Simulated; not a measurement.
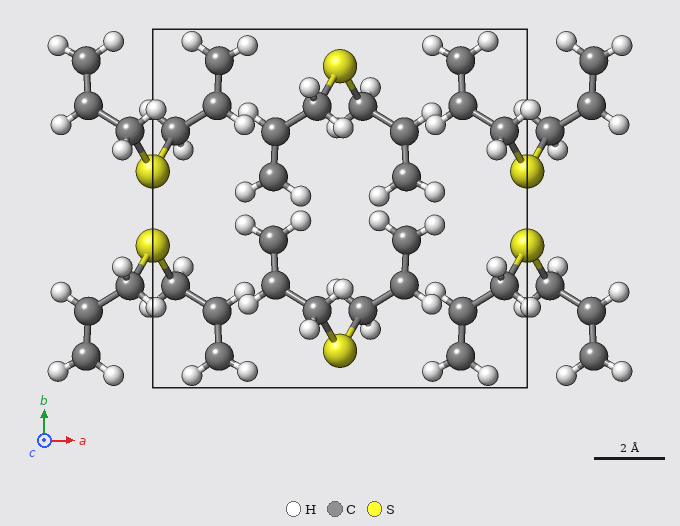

**Figure 1.** The input geometry (ball-and-stick view of the cell 2 times as large as that of the calculation, set on its symmetry axes, along the c axis). Near neighbours in the crystal (not all of them lie inside the picture): H has 1 C at 0.96 to 1.01 Å; C has 1 C at 1.49 Å, 2 H at 0.96 to 1.01 Å and 1 S at 1.81 Å; C has 2 C at 1.31 to 1.49 Å and 1 H at 0.99 Å; C has 1 C at 1.31 Å and 2 H at 0.97 to 0.99 Å; S has 2 C at 1.81 Å.

# Geometry relaxation of C$_{6}$H$_{10}$S (part 1 of 3)

The run: geometry relaxation of C$_{6}$H$_{10}$S (C2/c, 34 atoms in the cell). Method and program: DFT PBE+D3(BJ), scalar-relativistic, plane waves, PAW, no spin polarisation.

The structure derives from an entry of the Crystallography Open Database.

The input
```yaml
crystal:
  lattice:
    - [5.5559, -5.17125, 0.0]
    - [5.5559, 5.17125, 0.0]
    - [-1.4781685644, 0.0, 6.0407763322]
  atoms:
    - { symbol: H, position: [0.7665, 0.2159, 0.004] }
    - { symbol: H, position: [0.7841, 0.2335, 0.496] }
    - { symbol: H, position: [0.2335, 0.7841, 0.996] }
    - { symbol: H, position: [0.2159, 0.7665, 0.504] }
    - { symbol: H, position: [0.7445, 0.4181, 0.963] }
    - { symbol: H, position: [0.5819, 0.2555, 0.537] }
    - { symbol: H, position: [0.2555, 0.5819, 0.037] }
    - { symbol: H, position: [0.4181, 0.7445, 0.463] }
    - { symbol: H, position: [0.9782, 0.5118, 0.274] }
    - { symbol: H, position: [0.4882, 0.0218, 0.226] }
    - { symbol: H, position: [0.0218, 0.4882, 0.726] }
    - { symbol: H, position: [0.5118, 0.9782, 0.774] }
    - { symbol: H, position: [0.0702, 0.139, 0.173] }
    - { symbol: H, position: [0.861, 0.9298, 0.327] }
    - { symbol: H, position: [0.9298, 0.861, 0.827] }
    - { symbol: H, position: [0.139, 0.0702, 0.673] }
    - { symbol: H, position: [0.207, 0.299, 0.32] }
    - { symbol: H, position: [0.701, 0.793, 0.18] }
    - { symbol: H, position: [0.793, 0.701, 0.68] }
    - { symbol: H, position: [0.299, 0.207, 0.82] }
    - { symbol: C, position: [0.77646, 0.34554, 0.0779] }
    - { symbol: C, position: [0.65446, 0.22354, 0.4221] }
    - { symbol: C, position: [0.22354, 0.65446, 0.9221] }
    - { symbol: C, position: [0.34554, 0.77646, 0.5779] }
    - { symbol: C, position: [0.95813, 0.38545, 0.2058] }
    - { symbol: C, position: [0.61455, 0.04187, 0.2942] }
    - { symbol: C, position: [0.04187, 0.61455, 0.7942] }
    - { symbol: C, position: [0.38545, 0.95813, 0.7058] }
    - { symbol: C, position: [0.0895, 0.2659, 0.2376] }
    - { symbol: C, position: [0.7341, 0.9105, 0.2624] }
    - { symbol: C, position: [0.9105, 0.7341, 0.7624] }
    - { symbol: C, position: [0.2659, 0.0895, 0.7376] }
    - { symbol: S, position: [0.60342, 0.39658, 0.25] }
    - { symbol: S, position: [0.39658, 0.60342, 0.75] }
basis:
  ecutwfc: 420
kpoints:
  mp_grid: { grid: [4, 4, 4] }
hamiltonian:
  xc: pbe
  dispersion: d3bj
scf:
  occupations: { method: gaussian, width: 0.1 }
output:
  forces: true
  stress: true
  eigenvalues: true
relax:
  adjacent_minimum: "off"
  f_tol: 0.05
  max_steps: 70
  cell: { stress_tol: 0.5 }
```

Hardware: 8 threads of Arm Neoverse V1, 24 GiB of memory available, shared host.

Command:
```bash
dft run input.yaml --threads 8 --pin off --max-ram 16384MiB --backend cpu --events-out ev --progress --plain --runs-dir out
```

Output
```
Engine: dft, aarch64-unknown-linux-gnu
Pseudopotentials: kind: paw
Pseudopotential: H, paw, valence charge 1, recommended cutoff 420 eV (normal), H.paw
Pseudopotential: C, paw, valence charge 4, recommended cutoff 420 eV (normal), C.paw
Pseudopotential: S, paw, valence charge 6, recommended cutoff 420 eV (normal), S.paw
Functional definition: PBE
  parameter kappa = 0.804
  parameter beta = 0.06672455060314922
  exchange = pbe_x(kappa = kappa, mu = beta*pi^2/3)
  correlation = pbe_c(beta = beta)
Crystal: 34 atoms, lattice volume = 347.114 Å³
Basis set: ecut = 420 eV, 6795 PW (Γ), exchange–correlation on 108×108×90 points (8 copies of the dense FFT grid, shifted against one another)
Bands: 74, of which v1, the nominal top of the filled ones, is band 40 counted from 1 (39 counted from 0)
Symmetry: 4 space group operations
Space group: C2/c (ITA 15), of the structure as read, at distance tolerance 7.0e-5 Å
k-points: 24 of 64
Non-local potential: H, projectors of the file, l = 0: 2, l = 1: 1
Non-local potential: C, projectors of the file, l = 0: 2, l = 1: 2, l = 2: 1
Non-local potential: S, projectors of the file, l = 0: 2, l = 1: 2, l = 2: 2
PAW form: soft (Blöchl's): semilocal exchange-correlation on the pseudo side does not see the compensation charge
PAW one-centre angular grid: H, 110 points (default); XC on 64 Gauss nodes
PAW one-centre angular grid: C, 110 points (default); XC on 64 Gauss nodes
PAW one-centre angular grid: S, 110 points (default); XC on 64 Gauss nodes
Initial density: superposition of atomic densities (neutral atoms: chi_scale 0, normalization atom), corrected by the library's trained network
Initial wavefunctions: pseudopotential atomic-orbital guess
Functional: x = pbe(κ = 0.804, μ = 0.2195149727645171), c = pbe(β = 0.06672455060314922)
SCF iter   1: F=—  HF=-5130.772742 eV  |F-HF|=—  |Δ(HF+E_count)|=         —  Δρ=3.65e-3  dr2=3.52e-2  ethr=1.77e-3  ⟨swp⟩=5.7  Hψ=8385  notcnv=0  defer=337
preconditioner: auto → Resta (q_TF=auto, 2.136 Å⁻¹)  ε∞=2.4  [insulator: Δε(μ)=3.739 eV  Ē_g=15.055 eV  σ=0.100 eV  W_gap=1.00  n_scr=62 (ndim 8)  ℏωp=17.8 eV  f_vac=0.106  D(μ)=0.00/eV (n_scr^D=0)  ε∞_Penn≈2.4]
SCF iter   2: F=—  HF=-5130.765069 eV  |F-HF|=—  |Δ(HF+E_count)|=   7.67e-3  Δρ=1.87e-3  dr2=8.84e-3  ethr=4.40e-5  ⟨swp⟩=2.5  Hψ=3023  notcnv=0  defer=357
SCF iter   3: F=—  HF=-5130.767493 eV  |F-HF|=—  |Δ(HF+E_count)|=   2.42e-3  Δρ=5.33e-4  dr2=1.27e-3  ethr=1.11e-5  ⟨swp⟩=2.0  Hψ=1895  notcnv=0  defer=357
SCF iter   4: F=—  HF=-5130.767453 eV  |F-HF|=—  |Δ(HF+E_count)|=   4.02e-5  Δρ=1.62e-4  dr2=1.18e-4  ethr=1.59e-6  ⟨swp⟩=2.0  Hψ=2007  notcnv=0  defer=357
SCF iter   5: F=—  HF=-5130.767554 eV  |F-HF|=—  |Δ(HF+E_count)|=   1.01e-4  Δρ=1.02e-4  dr2=5.60e-5  ethr=1.48e-7  ⟨swp⟩=2.0  Hψ=2013  notcnv=0  defer=357
SCF iter   6: F=—  HF=-5130.767072 eV  |F-HF|=—  |Δ(HF+E_count)|=   4.82e-4  Δρ=2.33e-5  dr2=2.39e-6  ethr=7.00e-8  ⟨swp⟩=2.0  Hψ=1685  notcnv=0  defer=357
SCF iter   7: F=—  HF=-5130.767074 eV  |F-HF|=—  |Δ(HF+E_count)|=   2.03e-6  Δρ=7.83e-6  dr2=2.22e-7  ethr=2.99e-9  ⟨swp⟩=2.0  Hψ=1950  notcnv=0  defer=357
SCF iter   8: F=-5130.767074 eV  HF=-5130.767074 eV  |F-HF|=2.55e-8  |Δ(HF+E_count)|=   2.53e-7  Δρ=2.01e-6  dr2=1.57e-8  ethr=1.25e-10  ⟨swp⟩=15.0  Hψ=11182  notcnv=0
SCF 1 converged in 8 iterations: F = -5130.767074 eV  dr2 = 1.57e-8
  greatest PAW one-centre occupation: 0.857 electrons in one spin orbital (limit 2), on the S atom at site 33 (counted from 0), in its partial waves of l = 0
relax step   1: F+E_penalty+E_count = -5130.76707447 eV  Δ(F+E_penalty+E_count) = +0.000e0 eV  max|allowed force component| = 5.479e0 eV/Å  Δτ_max = 0.0000 Å  P = +16.439 GPa  Ω = 347.114 Å³  (8 SCF iters, dr2 threshold 1.00e-7 eV, accepted)
Crystal: 34 atoms, lattice volume = 328.653 Å³
Basis set: ecut = 420 eV, 6433 PW (Γ), exchange–correlation on 108×108×90 points (8 copies of the dense FFT grid, shifted against one another)
Initial density: handed on by an earlier stage of this run
Initial wavefunctions: those handed on with the density
iter 1 solved again at ethr=2.07e-3 eV; its pass at ethr=3.10e-3 eV (dr2=1.66e0 eV) is discarded
SCF iter   1: F=—  HF=-5135.724526 eV  |F-HF|=—  |Δ(HF+E_count)|=         —  Δρ=3.00e-2  dr2=1.66e0  ethr=2.07e-3  ⟨swp⟩=4.0  Hψ=9397  notcnv=0
preconditioner: auto → Resta (q_TF=auto, 2.156 Å⁻¹)  ε∞=2.6  [insulator: Δε(μ)=3.564 eV  Ē_g=14.534 eV  σ=0.100 eV  W_gap=1.00  n_scr=52 (ndim 8)  ℏωp=18.3 eV  f_vac=0.037  D(μ)=0.00/eV (n_scr^D=0)  ε∞_Penn≈2.6]
SCF iter   2: F=—  HF=-5135.433634 eV  |F-HF|=—  |Δ(HF+E_count)|=   2.91e-1  Δρ=1.18e-2  dr2=1.72e-1  ethr=2.07e-3  ⟨swp⟩=3.1  Hψ=3431  notcnv=0  defer=54
SCF iter   3: F=—  HF=-5135.438296 eV  |F-HF|=—  |Δ(HF+E_count)|=   4.66e-3  Δρ=3.62e-3  dr2=2.05e-2  ethr=2.15e-4  ⟨swp⟩=2.3  Hψ=2816  notcnv=0  defer=61
SCF iter   4: F=—  HF=-5135.440316 eV  |F-HF|=—  |Δ(HF+E_count)|=   2.02e-3  Δρ=1.10e-3  dr2=2.90e-3  ethr=2.56e-5  ⟨swp⟩=2.2  Hψ=1882  notcnv=0  defer=61
SCF iter   5: F=—  HF=-5135.440402 eV  |F-HF|=—  |Δ(HF+E_count)|=   8.60e-5  Δρ=2.33e-4  dr2=2.39e-4  ethr=3.63e-6  ⟨swp⟩=3.0  Hψ=2480  notcnv=0  defer=61
SCF iter   6: F=—  HF=-5135.440511 eV  |F-HF|=—  |Δ(HF+E_count)|=   1.09e-4  Δρ=8.03e-5  dr2=2.47e-5  ethr=2.98e-7  ⟨swp⟩=2.0  Hψ=1722  notcnv=0  defer=61
SCF iter   7: F=-5135.440547 eV  HF=-5135.440545 eV  |F-HF|=1.36e-6  |Δ(HF+E_count)|=   3.39e-5  Δρ=1.89e-5  dr2=1.30e-6  ethr=4.25e-9  ⟨swp⟩=14.3  Hψ=11985  notcnv=0
SCF 2 converged in 7 iterations: F = -5135.440547 eV  dr2 = 1.30e-6
  greatest PAW one-centre occupation: 0.858 electrons in one spin orbital (limit 2), on the S atom at site 33 (counted from 0), in its partial waves of l = 0
relax step   2: F+E_penalty+E_count = -5135.44054665 eV  Δ(F+E_penalty+E_count) = -4.673e0 eV  max|allowed force component| = 1.282e0 eV/Å  Δτ_max = 0.1537 Å  P = +4.867 GPa  Ω = 328.653 Å³  energy of the carried Pulay correction = +4.364e-2 eV  (7 SCF iters, dr2 threshold 3.40e-6 eV, accepted)
Crystal: 34 atoms, lattice volume = 352.498 Å³
Basis set: ecut = 420 eV, 6901 PW (Γ), exchange–correlation on 108×108×90 points (8 copies of the dense FFT grid, shifted against one another)
iter 1 solved again at ethr=2.13e-3 eV; its pass at ethr=3.10e-3 eV (dr2=1.71e0 eV) is discarded
SCF iter   1: F=—  HF=-5136.242012 eV  |F-HF|=—  |Δ(HF+E_count)|=         —  Δρ=2.80e-2  dr2=1.69e0  ethr=2.13e-3  ⟨swp⟩=3.7  Hψ=9672  notcnv=0
preconditioner: auto → Resta (q_TF=auto, 2.131 Å⁻¹)  ε∞=2.5  [insulator: Δε(μ)=3.750 eV  Ē_g=14.244 eV  σ=0.100 eV  W_gap=1.00  n_scr=60 (ndim 8)  ℏωp=17.7 eV  f_vac=0.126  D(μ)=0.00/eV (n_scr^D=0)  ε∞_Penn≈2.5]
SCF iter   2: F=—  HF=-5135.828397 eV  |F-HF|=—  |Δ(HF+E_count)|=   4.14e-1  Δρ=1.35e-2  dr2=3.28e-1  ethr=2.12e-3  ⟨swp⟩=2.0  Hψ=2557  notcnv=0  defer=59
SCF iter   3: F=—  HF=-5135.778052 eV  |F-HF|=—  |Δ(HF+E_count)|=   5.03e-2  Δρ=2.08e-3  dr2=1.63e-2  ethr=4.10e-4  ⟨swp⟩=2.8  Hψ=2871  notcnv=0  defer=649
SCF iter   4: F=—  HF=-5135.776539 eV  |F-HF|=—  |Δ(HF+E_count)|=   1.51e-3  Δρ=6.84e-4  dr2=1.27e-3  ethr=2.04e-5  ⟨swp⟩=2.0  Hψ=1801  notcnv=0  defer=649
SCF iter   5: F=—  HF=-5135.777118 eV  |F-HF|=—  |Δ(HF+E_count)|=   5.79e-4  Δρ=1.83e-4  dr2=1.29e-4  ethr=1.58e-6  ⟨swp⟩=2.0  Hψ=1903  notcnv=0  defer=649
SCF iter   6: F=—  HF=-5135.777199 eV  |F-HF|=—  |Δ(HF+E_count)|=   8.17e-5  Δρ=8.37e-5  dr2=2.92e-5  ethr=1.62e-7  ⟨swp⟩=2.0  Hψ=2061  notcnv=0  defer=649
SCF iter   7: F=—  HF=-5135.777211 eV  |F-HF|=—  |Δ(HF+E_count)|=   1.13e-5  Δρ=3.28e-5  dr2=4.94e-6  ethr=3.65e-8  ⟨swp⟩=2.0  Hψ=2013  notcnv=0  defer=649
SCF iter   8: F=-5135.777213 eV  HF=-5135.777213 eV  |F-HF|=4.86e-7  |Δ(HF+E_count)|=   2.20e-6  Δρ=7.08e-6  dr2=2.15e-7  ethr=4.25e-9  ⟨swp⟩=13.1  Hψ=11177  notcnv=0
SCF 3 converged in 8 iterations: F = -5135.777213 eV  dr2 = 2.15e-7
relax step   3: F+E_penalty+E_count = -5135.77721345 eV  Δ(F+E_penalty+E_count) = -3.367e-1 eV  max|allowed force component| = 2.542e-1 eV/Å  Δτ_max = 0.1509 Å  P = +0.184 GPa  Ω = 352.498 Å³  energy of the carried Pulay correction = -1.229e-2 eV  (8 SCF iters, dr2 threshold 3.40e-6 eV, accepted)
Crystal: 34 atoms, lattice volume = 345.448 Å³
Basis set: ecut = 420 eV, 6745 PW (Γ), exchange–correlation on 108×108×90 points (8 copies of the dense FFT grid, shifted against one another)
iter 1 solved again at ethr=4.12e-4 eV; its pass at ethr=3.10e-3 eV (dr2=3.30e-1 eV) is discarded
SCF iter   1: F=—  HF=-5135.895104 eV  |F-HF|=—  |Δ(HF+E_count)|=         —  Δρ=1.46e-2  dr2=3.46e-1  ethr=4.12e-4  ⟨swp⟩=2.8  Hψ=8400  notcnv=0
preconditioner: auto → Resta (q_TF=auto, 2.138 Å⁻¹)  ε∞=2.5  [insulator: Δε(μ)=3.479 eV  Ē_g=14.395 eV  σ=0.100 eV  W_gap=1.00  n_scr=60 (ndim 8)  ℏωp=17.9 eV  f_vac=0.066  D(μ)=0.00/eV (n_scr^D=0)  ε∞_Penn≈2.5]
SCF iter   2: F=—  HF=-5135.839433 eV  |F-HF|=—  |Δ(HF+E_count)|=   5.57e-2  Δρ=6.85e-3  dr2=6.74e-2  ethr=4.12e-4  ⟨swp⟩=1.0  Hψ=1777  notcnv=0
SCF iter   3: F=—  HF=-5135.833538 eV  |F-HF|=—  |Δ(HF+E_count)|=   5.89e-3  Δρ=2.11e-3  dr2=1.55e-2  ethr=8.42e-5  ⟨swp⟩=2.7  Hψ=2878  notcnv=0
SCF iter   4: F=—  HF=-5135.830708 eV  |F-HF|=—  |Δ(HF+E_count)|=   2.83e-3  Δρ=4.63e-4  dr2=5.25e-4  ethr=1.94e-5  ⟨swp⟩=2.8  Hψ=2712  notcnv=0
SCF iter   5: F=—  HF=-5135.830348 eV  |F-HF|=—  |Δ(HF+E_count)|=   3.59e-4  Δρ=1.03e-4  dr2=4.24e-5  ethr=6.56e-7  ⟨swp⟩=2.8  Hψ=2684  notcnv=0
SCF iter   6: F=—  HF=-5135.830357 eV  |F-HF|=—  |Δ(HF+E_count)|=   9.07e-6  Δρ=4.08e-5  dr2=5.29e-6  ethr=5.30e-8  ⟨swp⟩=2.3  Hψ=2538  notcnv=0
SCF iter   7: F=-5135.830362 eV  HF=-5135.830361 eV  |F-HF|=3.58e-7  |Δ(HF+E_count)|=   3.96e-6  Δρ=1.38e-5  dr2=7.26e-7  ethr=4.25e-9  ⟨swp⟩=10.3  Hψ=9116  notcnv=0
SCF 4 converged in 7 iterations: F = -5135.830362 eV  dr2 = 7.26e-7
relax step   4: F+E_penalty+E_count = -5135.83036154 eV  Δ(F+E_penalty+E_count) = -5.315e-2 eV  max|allowed force component| = 1.227e-1 eV/Å  Δτ_max = 0.0783 Å  P = +0.059 GPa  Ω = 345.448 Å³  energy of the carried Pulay correction = +3.845e-3 eV  (7 SCF iters, dr2 threshold 3.40e-6 eV, accepted)
Crystal: 34 atoms, lattice volume = 339.376 Å³
Basis set: ecut = 420 eV, 6625 PW (Γ), exchange–correlation on 108×108×90 points (8 copies of the dense FFT grid, shifted against one another)
iter 1 solved again at ethr=1.59e-4 eV; its pass at ethr=3.10e-3 eV (dr2=1.27e-1 eV) is discarded
SCF iter   1: F=—  HF=-5135.879278 eV  |F-HF|=—  |Δ(HF+E_count)|=         —  Δρ=8.91e-3  dr2=1.32e-1  ethr=1.59e-4  ⟨swp⟩=2.0  Hψ=8051  notcnv=0
preconditioner: auto → Resta (q_TF=auto, 2.144 Å⁻¹)  ε∞=2.6  [insulator: Δε(μ)=3.460 eV  Ē_g=14.418 eV  σ=0.100 eV  W_gap=1.00  n_scr=56 (ndim 8)  ℏωp=18.0 eV  f_vac=0.058  D(μ)=0.00/eV (n_scr^D=0)  ε∞_Penn≈2.6]
SCF iter   2: F=—  HF=-5135.856900 eV  |F-HF|=—  |Δ(HF+E_count)|=   2.24e-2  Δρ=4.25e-3  dr2=2.60e-2  ethr=1.59e-4  ⟨swp⟩=1.7  Hψ=2176  notcnv=0
SCF iter   3: F=—  HF=-5135.854777 eV  |F-HF|=—  |Δ(HF+E_count)|=   2.12e-3  Δρ=1.14e-3  dr2=4.54e-3  ethr=3.25e-5  ⟨swp⟩=2.1  Hψ=2673  notcnv=0
SCF iter   4: F=—  HF=-5135.854016 eV  |F-HF|=—  |Δ(HF+E_count)|=   7.61e-4  Δρ=2.60e-4  dr2=2.03e-4  ethr=5.68e-6  ⟨swp⟩=2.6  Hψ=2658  notcnv=0
SCF iter   5: F=—  HF=-5135.853694 eV  |F-HF|=—  |Δ(HF+E_count)|=   3.23e-4  Δρ=5.30e-5  dr2=1.10e-5  ethr=2.53e-7  ⟨swp⟩=2.4  Hψ=2496  notcnv=0
SCF iter   6: F=-5135.853705 eV  HF=-5135.853704 eV  |F-HF|=1.31e-6  |Δ(HF+E_count)|=   1.02e-5  Δρ=1.56e-5  dr2=8.83e-7  ethr=1.18e-9  ⟨swp⟩=8.8  Hψ=10095  notcnv=0
SCF 5 converged in 6 iterations: F = -5135.853705 eV  dr2 = 8.83e-7
relax step   5: F+E_penalty+E_count = -5135.85370519 eV  Δ(F+E_penalty+E_count) = -2.334e-2 eV  max|allowed force component| = 5.602e-2 eV/Å  Δτ_max = 0.0485 Å  P = -0.020 GPa  Ω = 339.376 Å³  energy of the carried Pulay correction = +1.801e-2 eV  (6 SCF iters, dr2 threshold 9.42e-7 eV, accepted)
Crystal: 34 atoms, lattice volume = 339.674 Å³
iter 1 solved again at ethr=5.00e-5 eV; its pass at ethr=3.10e-3 eV (dr2=4.00e-2 eV) is discarded
SCF iter   1: F=—  HF=-5135.863772 eV  |F-HF|=—  |Δ(HF+E_count)|=         —  Δρ=4.89e-3  dr2=3.90e-2  ethr=5.00e-5  ⟨swp⟩=2.6  Hψ=7380  notcnv=0
preconditioner: auto → Resta (q_TF=auto, 2.144 Å⁻¹)  ε∞=2.6  [insulator: Δε(μ)=3.500 eV  Ē_g=14.408 eV  σ=0.100 eV  W_gap=1.00  n_scr=56 (ndim 8)  ℏωp=18.0 eV  f_vac=0.060  D(μ)=0.00/eV (n_scr^D=0)  ε∞_Penn≈2.6]
SCF iter   2: F=—  HF=-5135.856971 eV  |F-HF|=—  |Δ(HF+E_count)|=   6.80e-3  Δρ=2.36e-3  dr2=7.99e-3  ethr=4.87e-5  ⟨swp⟩=1.0  Hψ=1776  notcnv=0
SCF iter   3: F=—  HF=-5135.856300 eV  |F-HF|=—  |Δ(HF+E_count)|=   6.71e-4  Δρ=6.94e-4  dr2=1.76e-3  ethr=9.99e-6  ⟨swp⟩=2.8  Hψ=2980  notcnv=0
SCF iter   4: F=—  HF=-5135.855958 eV  |F-HF|=—  |Δ(HF+E_count)|=   3.42e-4  Δρ=1.32e-4  dr2=5.63e-5  ethr=2.21e-6  ⟨swp⟩=2.6  Hψ=2644  notcnv=0
SCF iter   5: F=—  HF=-5135.855530 eV  |F-HF|=—  |Δ(HF+E_count)|=   4.28e-4  Δρ=3.96e-5  dr2=5.31e-6  ethr=7.04e-8  ⟨swp⟩=2.7  Hψ=2684  notcnv=0
SCF iter   6: F=—  HF=-5135.855530 eV  |F-HF|=—  |Δ(HF+E_count)|=   4.28e-8  Δρ=1.10e-5  dr2=4.52e-7  ethr=6.63e-9  ⟨swp⟩=2.6  Hψ=2961  notcnv=0
SCF iter   7: F=-5135.855531 eV  HF=-5135.855530 eV  |F-HF|=3.29e-8  |Δ(HF+E_count)|=   3.64e-7  Δρ=3.61e-6  dr2=6.35e-8  ethr=2.45e-10  ⟨swp⟩=9.3  Hψ=8348  notcnv=0
SCF 6 converged in 7 iterations: F = -5135.855531 eV  dr2 = 6.35e-8
```

Cost: the PBE+D3(BJ) cell relaxation behind this (34 atoms in its input) took 55 s (wall time) on 8 threads of Arm Neoverse V1. The machine was shared, and the program was a development build.
